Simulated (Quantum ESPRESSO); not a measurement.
# GaP (F-43m): converging a phonon run, part 2 of 4

Which settings are enough for the phonons of GaP (F-43m)?

Quantum ESPRESSO 7.5; DFT LDA, scalar-relativistic, plane waves, PseudoDojo norm-conserving pseudopotentials.

So far, gap on the k-mesh (eV): step 2 (a first look) 1.50; step 3 (relaxing the cell and atoms) 1.44. The relaxed cell has a = 5.387 Å (conventional setting).

## Step 5: Linear response at Γ

At q = 0 one unit cell holds all displacements; symmetry groups them into irreducible representations that are solved one by one. The response to a field gives ε∞ and the Born charges, which polar modes need.

Input file ph.in:

```
phonons
&INPUTPH
  prefix = 'x'
  outdir = './tmp'
  fildyn = 'g.dyn'
  tr2_ph = 1.0d-18
  epsil  = .true.
/
0.000000000000 0.000000000000 0.000000000000
```

Launch:

```bash
$ OMP_NUM_THREADS=1 mpirun -n 4 ph.x -nk 4 -in ph.in > ph.out
```

Log:

```text
[banners, grids, parts of the stress and lines that vanish by symmetry left out]
[banner, memory and clock lines left out]
Program PHONON v.7.5

     ./tmp/x.save/

     IMPORTANT: XC functional enforced from input :
     Exchange-correlation= PW
                           (   1   4   0   0   0   0   0)
     Any further DFT definition will be discarded
     Please, verify this is what you really want

     G-vector sticks info

     Reading collected, re-writing distributed wavefunctions in ./tmp/

     Number and degeneracy of irreps per q-point
       N         xq(1)         xq(2)         xq(3)   N irreps
       1   0.000000000   0.000000000   0.000000000       2
        3   3

     Calculation of q =    0.0000000   0.0000000   0.0000000

     phonons

     bravais-lattice index     =            2
     lattice parameter (alat)  =      10.1806  a.u.
     unit-cell volume          =     263.7881 (a.u.)^3
     number of atoms/cell      =            2
     number of atomic types    =            2
     kinetic-energy cut-off    =      88.0000  Ry
     charge density cut-off    =     352.0000  Ry
     convergence threshold     =      1.0E-18
     beta                      =       0.7000
     number of iterations used =            4
     Exchange-correlation= PW
                           (   1   4   0   0   0   0   0)

     celldm(1)=   10.18056  celldm(2)=    0.00000  celldm(3)=    0.00000
     celldm(4)=    0.00000  celldm(5)=    0.00000  celldm(6)=    0.00000

     crystal axes: (cart. coord. in units of alat)
               a(1) = ( -0.5000  0.0000  0.5000 )
               a(2) = (  0.0000  0.5000  0.5000 )
               a(3) = ( -0.5000  0.5000  0.0000 )

     reciprocal axes: (cart. coord. in units 2 pi/alat)
               b(1) = ( -1.0000 -1.0000  1.0000 )
               b(2) = (  1.0000  1.0000  1.0000 )
               b(3) = ( -1.0000  1.0000 -1.0000 )

     Atoms inside the unit cell:

     Cartesian axes

     site n.  atom      mass           positions (alat units)
        1  Ga     69.7230   tau(    1) = (    0.00000    0.00000    0.00000  )
        2  P      30.9738   tau(    2) = (   -0.25000    0.25000    0.25000  )

     Computing dynamical matrix for
                    q = (   0.0000000   0.0000000   0.0000000 )

     25 Sym.Ops. (with q -> -q+G )

     G cutoff =  924.1157  (  29603 G-vectors)     FFT grid: ( 45, 45, 45)
     number of k points=    29
                       cart. coord. in units 2pi/alat
        k(    1) = (   0.0000000   0.0000000   0.0000000), wk =   0.0039062
        k(    2) = (  -0.1250000   0.1250000  -0.1250000), wk =   0.0312500
        k(    3) = (  -0.2500000   0.2500000  -0.2500000), wk =   0.0312500
        [... further k-points left out ...]

     PseudoPot. # 1 for Ga read from file:
     ./pseudo/Ga.upf
     Pseudo is Norm-conserving + core correction, Zval = 13.0
     Using radial grid of 1858 points,  6 beta functions with:
                l(1) =   0
                l(2) =   0
                l(3) =   1
                l(4) =   1
                l(5) =   2
                l(6) =   2

     PseudoPot. # 2 for P  read from file:
     ./pseudo/P.upf
     Pseudo is Norm-conserving + core correction, Zval =  5.0
     Using radial grid of 1298 points,  6 beta functions with:
                l(1) =   0
                l(2) =   0
                l(3) =   1
                l(4) =   1
                l(5) =   2
                l(6) =   2

     Mode symmetry, T_d (-43m)  point group:

     Electric field:
     Dielectric constant
     Born effective charges as d Force / d E

     Atomic displacements:
     There are    2 irreducible representations

     Representation     1      3 modes -  To be done

     Representation     2      3 modes -  To be done

     Alpha used in Ewald sum =   2.8000

     Electric Fields Calculation

      iter #   1   av.it.:   8.6
      thresh= 1.000E-02 alpha_mix =  0.700 |ddv_scf|^2 =  8.080E-08

      iter #   2   av.it.:  16.6
      thresh= 2.843E-05 alpha_mix =  0.700 |ddv_scf|^2 =  5.938E-09

      iter #   3   av.it.:  16.4
      thresh= 7.706E-06 alpha_mix =  0.700 |ddv_scf|^2 =  5.089E-11

      iter #   4   av.it.:  17.4
      thresh= 7.134E-07 alpha_mix =  0.700 |ddv_scf|^2 =  4.524E-12

      iter #   5   av.it.:  17.1
      thresh= 2.127E-07 alpha_mix =  0.700 |ddv_scf|^2 =  1.497E-13

      iter #   6   av.it.:  15.8
      thresh= 3.869E-08 alpha_mix =  0.700 |ddv_scf|^2 =  2.797E-15

      iter #   7   av.it.:  16.7
      thresh= 5.289E-09 alpha_mix =  0.700 |ddv_scf|^2 =  7.612E-17

      iter #   8   av.it.:  17.4
      thresh= 8.725E-10 alpha_mix =  0.700 |ddv_scf|^2 =  9.066E-20

     End of electric fields calculation

          Dielectric constant in cartesian axis

          (      11.587027039      -0.000000000       0.000000000 )
          (      -0.000000000      11.587027039       0.000000000 )
          (      -0.000000000       0.000000000      11.587027039 )

          Effective charges (d Force / dE) in cartesian axis without acoustic sum rule applied (asr)

           atom    1  Ga    Mean Z*:        2.04118
      Ex  (        2.04118       -0.00000        0.00000 )
      Ey  (        0.00000        2.04118        0.00000 )
      Ez  (       -0.00000       -0.00000        2.04118 )
           atom    2  P     Mean Z*:       -2.16044
      Ex  (       -2.16044       -0.00000        0.00000 )
      Ey  (       -0.00000       -2.16044        0.00000 )
      Ez  (        0.00000        0.00000       -2.16044 )

          Effective charges Sum: Mean:       -0.11926
             -0.11926       -0.00000        0.00000
             -0.00000       -0.11926        0.00000
              0.00000        0.00000       -0.11926

          Effective charges (d Force / dE) in cartesian axis with asr applied:
           atom    1  Ga    Mean Z*:        2.10081
      E*x (        2.10081       -0.00000       -0.00000 )
      E*y (        0.00000        2.10081       -0.00000 )
      E*z (       -0.00000       -0.00000        2.10081 )
           atom    2  P     Mean Z*:       -2.10081
      E*x (       -2.10081        0.00000        0.00000 )
      E*y (       -0.00000       -2.10081        0.00000 )
      E*z (        0.00000        0.00000       -2.10081 )

     Representation #   1 modes #   1   2   3

     Self-consistent Calculation

      iter #   1   av.it.:   7.8
      thresh= 1.000E-02 alpha_mix =  0.700 |ddv_scf|^2 =  4.598E-08

      iter #   2   av.it.:  16.7
      thresh= 2.144E-05 alpha_mix =  0.700 |ddv_scf|^2 =  3.744E-09

      iter #   3   av.it.:  16.7
      thresh= 6.119E-06 alpha_mix =  0.700 |ddv_scf|^2 =  6.051E-11

      iter #   4   av.it.:  17.3
      thresh= 7.779E-07 alpha_mix =  0.700 |ddv_scf|^2 =  6.737E-12

      iter #   5   av.it.:  17.2
      thresh= 2.596E-07 alpha_mix =  0.700 |ddv_scf|^2 =  2.457E-14

      iter #   6   av.it.:  16.8
      thresh= 1.567E-08 alpha_mix =  0.700 |ddv_scf|^2 =  1.746E-16

[...]
End of self-consistent calculation

     Convergence has been achieved

     Representation #   2 modes #   4   5   6

     Self-consistent Calculation

[...]
iter #   3   av.it.:  17.6
      thresh= 8.680E-05 alpha_mix =  0.700 |ddv_scf|^2 =  6.709E-10

      iter #   4   av.it.:  17.6
      thresh= 2.590E-06 alpha_mix =  0.700 |ddv_scf|^2 =  1.539E-11

      iter #   5   av.it.:  17.2
      thresh= 3.923E-07 alpha_mix =  0.700 |ddv_scf|^2 =  1.993E-13

      iter #   6   av.it.:  17.1
      thresh= 4.465E-08 alpha_mix =  0.700 |ddv_scf|^2 =  5.090E-15

      iter #   7   av.it.:  16.6
      thresh= 7.134E-09 alpha_mix =  0.700 |ddv_scf|^2 =  1.674E-16

      iter #   8   av.it.:  17.3
      thresh= 1.294E-09 alpha_mix =  0.700 |ddv_scf|^2 =  2.774E-18

      iter #   9   av.it.:  16.9
      thresh= 1.666E-10 alpha_mix =  0.700 |ddv_scf|^2 =  5.280E-20

     End of self-consistent calculation

     Convergence has been achieved

     Number of q in the star =    1
     List of q in the star:
          1   0.000000000   0.000000000   0.000000000

          Dielectric constant in cartesian axis

          (      11.587027039      -0.000000000       0.000000000 )
          (      -0.000000000      11.587027039       0.000000000 )
          (      -0.000000000       0.000000000      11.587027039 )

          Effective charges (d Force / dE) in cartesian axis without acoustic sum rule applied (asr)

           atom    1  Ga    Mean Z*:        2.04118
      Ex  (        2.04118       -0.00000        0.00000 )
      Ey  (        0.00000        2.04118        0.00000 )
      Ez  (       -0.00000       -0.00000        2.04118 )
           atom    2  P     Mean Z*:       -2.16044
      Ex  (       -2.16044       -0.00000        0.00000 )
      Ey  (       -0.00000       -2.16044        0.00000 )
      Ez  (        0.00000        0.00000       -2.16044 )

          Effective charges Sum: Mean:       -0.11926
             -0.11926       -0.00000        0.00000
             -0.00000       -0.11926        0.00000
              0.00000        0.00000       -0.11926

          Effective charges (d Force / dE) in cartesian axis with asr applied:
           atom    1  Ga    Mean Z*:        2.10081
      E*x (        2.10081       -0.00000       -0.00000 )
      E*y (        0.00000        2.10081       -0.00000 )
      E*z (       -0.00000       -0.00000        2.10081 )
           atom    2  P     Mean Z*:       -2.10081
      E*x (       -2.10081        0.00000        0.00000 )
      E*y (       -0.00000       -2.10081        0.00000 )
      E*z (        0.00000        0.00000       -2.10081 )

     Diagonalizing the dynamical matrix

     q = (    0.000000000   0.000000000   0.000000000 )

 **************************************************************************
     freq (    1) =       0.094257 [THz] =       3.144084 [cm-1]
     freq (    2) =       0.094257 [THz] =       3.144084 [cm-1]
     freq (    3) =       0.094257 [THz] =       3.144084 [cm-1]
     freq (    4) =      10.950761 [THz] =     365.278079 [cm-1]
     freq (    5) =      10.950761 [THz] =     365.278079 [cm-1]
     freq (    6) =      10.950761 [THz] =     365.278079 [cm-1]
 **************************************************************************

     Mode symmetry, T_d (-43m)  point group:

     freq (   1-   3) =          3.1  [cm-1]   --> T_2  G_15 P_4   I+R
     freq (   4-   6) =        365.3  [cm-1]   --> T_2  G_15 P_4   I+R
```

Wall time 3.6 min (4 MPI ranks of Arm Neoverse V1, shared host).

This step gave:

| Quantity | Value |
| --- | --- |
| miss of the charge sum rule | 0.1193 e |
| largest acoustic frequency at the zone centre before the sum rule | 3.14 cm⁻¹ |
| highest optical zone-centre mode (no LO-TO term) | 365.3 cm⁻¹ |
| lowest optical zone-centre mode | 365.3 cm⁻¹ |
| mean high-frequency dielectric constant | 11.59 |
| largest Born charge in size (third of the trace) | 2.160 e |

Born charge (rows field, columns displacement), before the sum rule (e), principal values of the symmetric part by kind of site:

```csv
atom,atoms with these values,low,middle,high,mean
Ga1,1,2.04,2.04,2.04,2.04
P2,1,-2.16,-2.16,-2.16,-2.16
```

In full for P2:

```
-2.16  0.00  0.00
 0.00 -2.16  0.00
 0.00  0.00 -2.16
```

High-frequency dielectric tensor:

```
11.59  0.00  0.00
 0.00 11.59  0.00
 0.00  0.00 11.59
```

The acoustic modes at Γ come out as far as 3.1 cm⁻¹ from zero, where they should vanish, a small numerical error; the Born charges miss their sum rule by 0.12 e, too much: mesh or cutoff is short for the field response.

## Step 6: Zone-centre analysis

A rigid shift of the crystal must cost nothing, but grids and finite bases break this; the acoustic sum rule is imposed before the matrix is diagonalised again. With Born charges the intensities follow, and the static dielectric tensor.

Input file dynmat.in:

```
&INPUT
  fildyn = 'g.dyn'
  asr    = 'simple'
  fileig = 'dynmat.eig'
  lperm  = .true.
/
```

Launch:

```bash
$ dynmat.x -in dynmat.in > dynmat.out
```

Log:

```text
[banner, memory and clock lines left out]
Program DYNMAT v.7.5

     Reading Dynamical Matrix from file g.dyn
     ...Force constants read
     ...epsilon and Z* read
     A direction for q was not specified:TO-LO splitting will be absent

     Polarizability (A^3 units)
     multiply by 0.220799 for Clausius-Mossotti correction
        32.932348   -0.000000   -0.000000
        -0.000000   32.932348    0.000000
         0.000000    0.000000   32.932348

     IR activities are in (D/A)^2/amu units

# mode   [cm-1]    [THz]      IR
    1     -0.00   -0.0000    0.0000
    2      0.00    0.0000    0.0000
    3      0.00    0.0000    0.0000
    4    365.27   10.9506    4.7478
    5    365.27   10.9506    4.7478
    6    365.27   10.9506    4.7478

Electronic dielectric permittivity tensor (relative, adimensional)
        11.587027   -0.000000   -0.000000
        -0.000000   11.587027    0.000000
         0.000000    0.000000   11.587027

 ... with zone-center polar mode contributions
        13.528583   -0.000000   -0.000000
        -0.000000   13.528583    0.000000
        -0.000000    0.000000   13.528583
```

It took 0.46 s on 1 thread.

Numbers from this step:

| Item | Value |
| --- | --- |
| mean static dielectric constant | 13.53 |

Unit eigenvectors of the mass-weighted matrix after the sum rule; no LO-TO term. Modes at Γ, with each element's share of the kinetic energy:

```csv
mode,frequency (cm⁻¹),symmetry,Ga %,P %
1,0.0,acoustic,69,31
2,0.0,acoustic,69,31
3,0.0,acoustic,69,31
4,365.3,T2,31,69
5,365.3,T2,31,69
6,365.3,T2,31,69
```

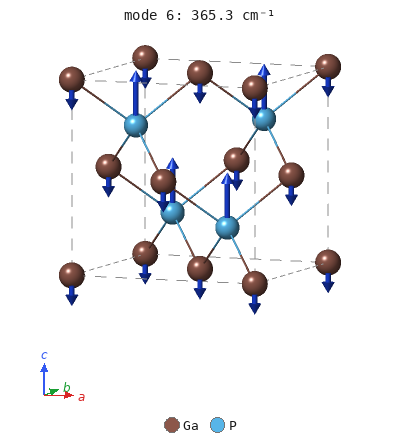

Displacement patterns of mode 6 at Γ; arrows are exaggerated. Bonds to atoms that aren't drawn are left out. Some periodic images of atoms are drawn too.

Degenerate modes summed, no LO-TO term. Infrared lines, with heights relative to the strongest:

```csv
position (cm⁻¹),lines merged,label,"IR intensity, relative"
365,3,T2,100
```

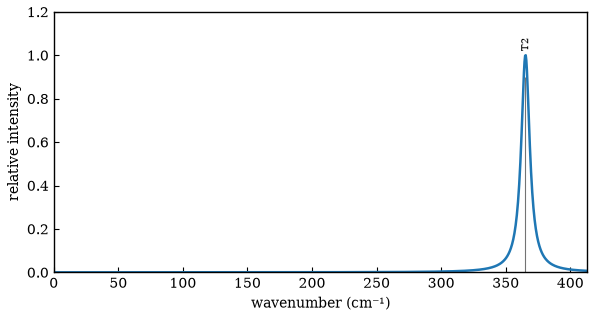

The infrared spectrum, broadened with Lorentzians of width 8 cm⁻¹; bars mark the lines.

Static dielectric tensor (ions relaxed, fixed cell):

```
13.53  0.00  0.00
 0.00 13.53  0.00
 0.00  0.00 13.53
```

The rule moves no optical mode by more than 0.1 cm⁻¹.

## Step 7: The LO-TO splitting (1 0 0)

A longitudinal polar mode sets up a macroscopic field that stiffens it; the term hangs on the direction from which q goes to zero.

Input file dynmat.in:

```
&INPUT
  fildyn = 'g.dyn'
  asr    = 'simple'
  fileig = 'dynmat.eig'
  q(1)   = 1.0
  q(2)   = 0.0
  q(3)   = 0.0
/
```

Launch:

```bash
$ dynmat.x -in dynmat.in > dynmat.out
```

Log:

```text
[banner, memory and clock lines left out]
Program DYNMAT v.7.5

     Reading Dynamical Matrix from file g.dyn
     ...Force constants read
     ...epsilon and Z* read

     Polarizability (A^3 units)
     multiply by 0.220799 for Clausius-Mossotti correction
        32.932348   -0.000000   -0.000000
        -0.000000   32.932348    0.000000
         0.000000    0.000000   32.932348

     IR activities are in (D/A)^2/amu units

# mode   [cm-1]    [THz]      IR
    1     -0.00   -0.0000    0.0000
    2      0.00    0.0000    0.0000
    3      0.00    0.0000    0.0000
    4    365.27   10.9506    4.7478
    5    365.27   10.9506    4.7478
    6    394.69   11.8325    4.7478
```

The job ended after 0.45 s (1 thread).

Numbers from this step:

* highest mode moved by the LO-TO term: 394.7 cm⁻¹

Zone-centre frequencies as printed; negative means imaginary. Modes:

```csv
mode,frequency (cm⁻¹)
1,0
2,0
3,0
4,365.3
5,365.3
6,394.7
```

The field moves one mode, from 365 to 395 cm⁻¹; the others stay.

## Step 8: Ground state, k mesh 4×4×4

The response is a sum over the zone, so the k mesh is scanned at a fixed cell.

Input file scf.in:

```
&CONTROL
  calculation = 'scf'
  prefix      = 'x'
  outdir      = './tmp'
  pseudo_dir  = './pseudo'
  tprnfor     = .true.
  tstress     = .true.
/
&SYSTEM
  ibrav       = 2
  celldm(1)   = 10.18056104
  nat         = 2
  ntyp        = 2
  ecutwfc     = 88.0
  occupations = 'fixed'
  nbnd        = 11
/
&ELECTRONS
  conv_thr         = 1.0d-12
  mixing_beta      = 0.7
  electron_maxstep = 100
/
ATOMIC_SPECIES
 Ga     69.7230  Ga.upf
 P      30.9738  P.upf
ATOMIC_POSITIONS crystal
 Ga     0.000000000   0.000000000   0.000000000
 P      0.250000000   0.250000000   0.250000000
K_POINTS automatic
 4 4 4 0 0 0
```

Launch:

```bash
$ OMP_NUM_THREADS=1 mpirun -n 4 pw.x -nk 4 -in scf.in > scf.out
```

Log:

```text
[banners, grids, parts of the stress and lines that vanish by symmetry left out]
[banner, memory and clock lines left out]
Program PWSCF v.7.5

[...]
kinetic-energy cutoff     =      88.0000  Ry
     charge density cutoff     =     352.0000  Ry
     scf convergence threshold =      1.0E-12
[...]
Exchange-correlation= SLA  PW   NOGX NOGC
                           (   1   4   0   0   0   0   0)
[...]
24 Sym. Ops. (no inversion) found
[...]
number of k points=     8
[...]
End of self-consistent calculation
[...]
highest occupied, lowest unoccupied level (ev):     7.8740    9.2730
!    total energy              =    -166.68730809 Ry
[...]
convergence has been achieved in  11 iterations
[...]
atom    1 type  1   force =     0.00000000   -0.00000000    0.00000000
     atom    2 type  2   force =    -0.00000000    0.00000000   -0.00000000
     Total force =     0.000000     Total SCF correction =     0.000000
[...]
total   stress  (Ry/bohr**3)                   (kbar)     P=        4.56
[...]
XML data file, charge density, pseudopotentials, collected wavefunctions
```

It took 3.2 s on 4 MPI ranks.

## Step 9: Linear response at Γ, k mesh 4×4×4

It starts from a fresh copy of the ground state of step 8.

ph.in, as its differences from that of step 5:

```diff
@@ -4,3 +4,3 @@
   outdir = './tmp'
-  fildyn = 'g.dyn'
+  fildyn = 's.dyn'
   tr2_ph = 1.0d-18
```

Launch:

```bash
$ OMP_NUM_THREADS=1 mpirun -n 4 ph.x -nk 4 -in ph.in > ph.out
```

Log:

```text
[banners, grids, parts of the stress and lines that vanish by symmetry left out]
[banner, memory and clock lines left out]
Program PHONON v.7.5

[...]
Exchange-correlation= PW
                           (   1   4   0   0   0   0   0)
[...]
kinetic-energy cut-off    =      88.0000  Ry
     charge density cut-off    =     352.0000  Ry
     convergence threshold     =      1.0E-18
[...]
Exchange-correlation= PW
                           (   1   4   0   0   0   0   0)
[...]
q = (   0.0000000   0.0000000   0.0000000 )
     25 Sym.Ops. (with q -> -q+G )
     G cutoff =  924.1157  (  29603 G-vectors)     FFT grid: ( 45, 45, 45)
     number of k points=     8
[...]
Mode symmetry, T_d (-43m)  point group:
[...]
Dielectric constant
[...]
End of electric fields calculation
          Dielectric constant in cartesian axis
          (      20.265357051       0.000000000       0.000000000 )
[...]
Ey  (       -0.00000        1.91962       -0.00000 )
      Ez  (        0.00000        0.00000        1.91962 )
           atom    2  P     Mean Z*:       -3.75265
      Ex  (       -3.75265       -0.00000       -0.00000 )
      Ey  (       -0.00000       -3.75265        0.00000 )
      Ez  (       -0.00000        0.00000       -3.75265 )
          Effective charges Sum: Mean:       -1.83303
[...]
Effective charges (d Force / dE) in cartesian axis with asr applied:
           atom    1  Ga    Mean Z*:        2.83613
[...]
atom    2  P     Mean Z*:       -2.83613
[...]
q = (    0.000000000   0.000000000   0.000000000 )
[...]
freq (    1) =       0.079912 [THz] =       2.665583 [cm-1]
     freq (    2) =       0.079912 [THz] =       2.665583 [cm-1]
     freq (    3) =       0.079912 [THz] =       2.665583 [cm-1]
     freq (    4) =      11.027489 [THz] =     367.837438 [cm-1]
     freq (    5) =      11.027489 [THz] =     367.837438 [cm-1]
     freq (    6) =      11.027489 [THz] =     367.837438 [cm-1]
[...]
Mode symmetry, T_d (-43m)  point group:
     freq (   1-   3) =          2.7  [cm-1]   --> T_2  G_15 P_4   I+R
     freq (   4-   6) =        367.8  [cm-1]   --> T_2  G_15 P_4   I+R
```

Wall time 58 s (4 MPI ranks); 3.8 min of CPU time.

## Step 10: Ground state, k mesh 6×6×6

scf.in, as its differences from that of step 8:

```diff
@@ -29,2 +29,2 @@
 K_POINTS automatic
- 4 4 4 0 0 0
+ 6 6 6 0 0 0
```

Launch:

```bash
$ OMP_NUM_THREADS=1 mpirun -n 4 pw.x -nk 4 -in scf.in > scf.out
```

Log:

```text
[banners, grids, parts of the stress and lines that vanish by symmetry left out]
[banner, memory and clock lines left out]
Program PWSCF v.7.5

[...]
kinetic-energy cutoff     =      88.0000  Ry
     charge density cutoff     =     352.0000  Ry
     scf convergence threshold =      1.0E-12
[...]
Exchange-correlation= SLA  PW   NOGX NOGC
                           (   1   4   0   0   0   0   0)
[...]
24 Sym. Ops. (no inversion) found
[...]
number of k points=    16
[...]
End of self-consistent calculation
[...]
highest occupied, lowest unoccupied level (ev):     7.8331    9.2650
!    total energy              =    -166.69755251 Ry
[...]
convergence has been achieved in   9 iterations
[...]
atom    1 type  1   force =    -0.00000000    0.00000000   -0.00000000
     atom    2 type  2   force =     0.00000000   -0.00000000    0.00000000
     Total force =     0.000000     Total SCF correction =     0.000000
[...]
total   stress  (Ry/bohr**3)                   (kbar)     P=        0.30
[...]
XML data file, charge density, pseudopotentials, collected wavefunctions
```

Elapsed: 4.5 s, on 4 MPI ranks.

(Continued in part 3 of 4.)

[Host names and launcher messages were left out of these logs when they were recorded.]

[Logs are printed without paths, hosts, clocks, repeated set-up lines and the standing remarks that a program may print on its own settings, such as how far it seeks lower states.]

[Hosts, paths, dates, database ids (printed as entryN), source tags and the programs' standing remarks are cut or masked in the printed files.]
